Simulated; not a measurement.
# WS₂ and WSe₂ side by side

WS₂ and WSe₂ in single layers of one structure, both from a PBEsol calculation with spin–orbit coupling by the program. They differ in one element alone, S and Se, which stand in one column of the periodic table. Each panel has its zero at its own valence-band top.

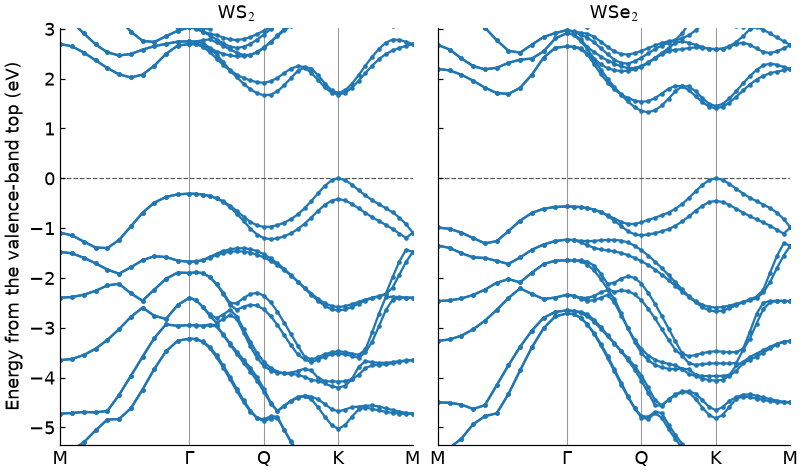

| compound | a (Å) | gap on the path (eV) | kind | valence top | conduction bottom |
| --- | --- | --- | --- | --- | --- |
| WS₂ | 3.15 | 1.67 | indirect | K | Q |
| WSe₂ | 3.27 | 1.33 | indirect | K | between Q and K (about 9 % of the way from Q) |

From WS₂ to WSe₂ the gap falls, from 1.67 to 1.33 eV. Both gaps are indirect on this path. Spin–orbit coupling is included.

Run times and hardware (PBEsol, spin-orbit, 3 atoms, k-mesh 12×12×1, cutoff 420 eV), on shared hosts:

| run | formula | hardware | wall time |
| --- | --- | --- | --- |
| SCF, fields at the nuclei and bands | WS2 | 4 threads of Arm Neoverse N1 | 49 s |
| SCF and bands | WSe2 | 4 threads of Intel Xeon at 2.50GHz (Skylake/Cascade Lake) | 65 s |
